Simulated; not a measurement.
# Infrared lines of AgCl

Chlorargyrite (AgCl) in the cubic space group Fm3̄m; a = 5.354 Å. The modes were computed with LDA by linear response (a plane-wave cutoff of 1170 eV and 8 × 8 × 8 k-points). Each line is drawn with a width of 12 cm⁻¹, chosen for the plot; the lines are those of transverse modes, and the longitudinal ones of polar modes lie higher.

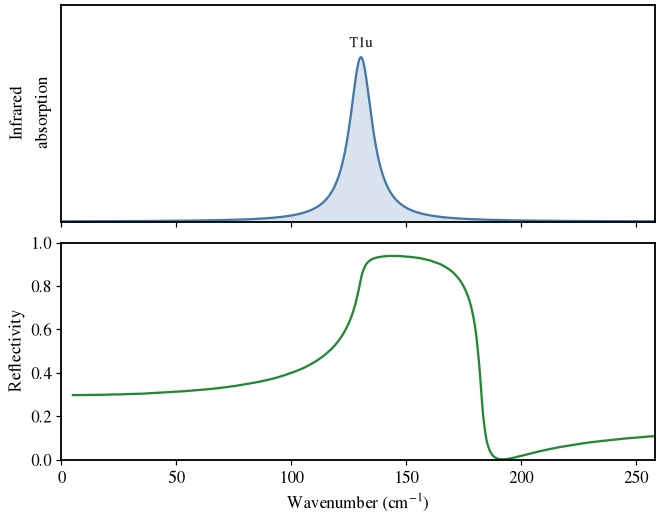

With two atoms in the primitive cell there are 3 optical modes. The two transverse ones lie at 130.4 cm⁻¹; the longitudinal one is lifted by its electric field. The crystal has a centre of inversion, so no mode shows in both spectra. The vibrations raise the dielectric constant from 5.85 (electrons alone) to 11.51. By the Lyddane–Sachs–Teller relation the longitudinal partner of the single infrared mode then lies at 183 cm⁻¹. More than 80 % of the light is reflected from about 130 to 175 cm⁻¹: the reststrahlen band. The reflectivity treats each mode as an oscillator whose damping is assumed to be 2 % of its frequency.

Run time: 85 s on 4 threads of Intel Xeon 6975P-C (Granite Rapids), shared host (DFPT phonons and Raman tensors, LDA, AgCl, 2 atoms, k-mesh 8×8×8, cutoff 1170.1 eV).
